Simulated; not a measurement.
# TaN seen along its three axes

TaN, tetragonal, space group P4/nmm (No. 129), a = 3.051 Å and c = 4.505 Å. This is the relaxed structure, by PBEsol.

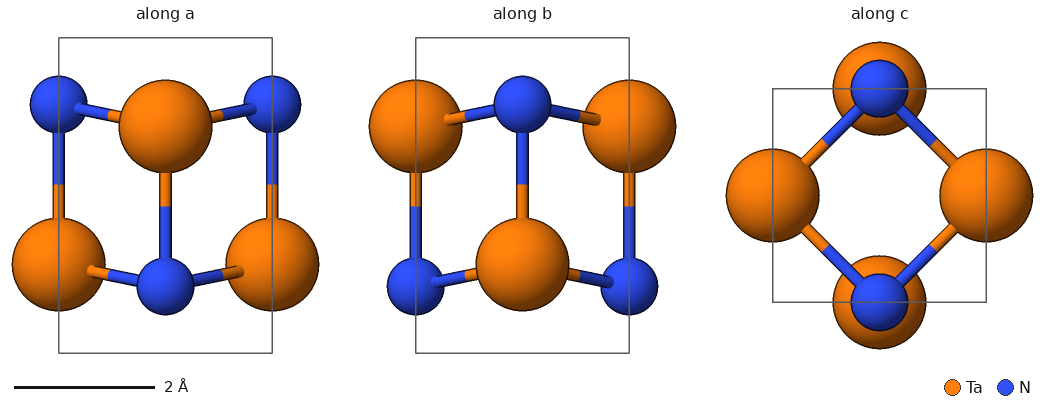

Down c the outline of the cell is a square, 3.05 Å on a side. The other two views show the cell's height c = 4.51 Å.

Atoms that lie behind one another merge in such a view: the 8 balls drawn show at 6 places down a, 6 places down b and 4 places down c.

The run (cell relaxation, PBEsol, TaN, 4 atoms, k-mesh 14×14×10, cutoff 420 eV) took 9.1 s on 4 threads of Arm Neoverse V1, shared host.
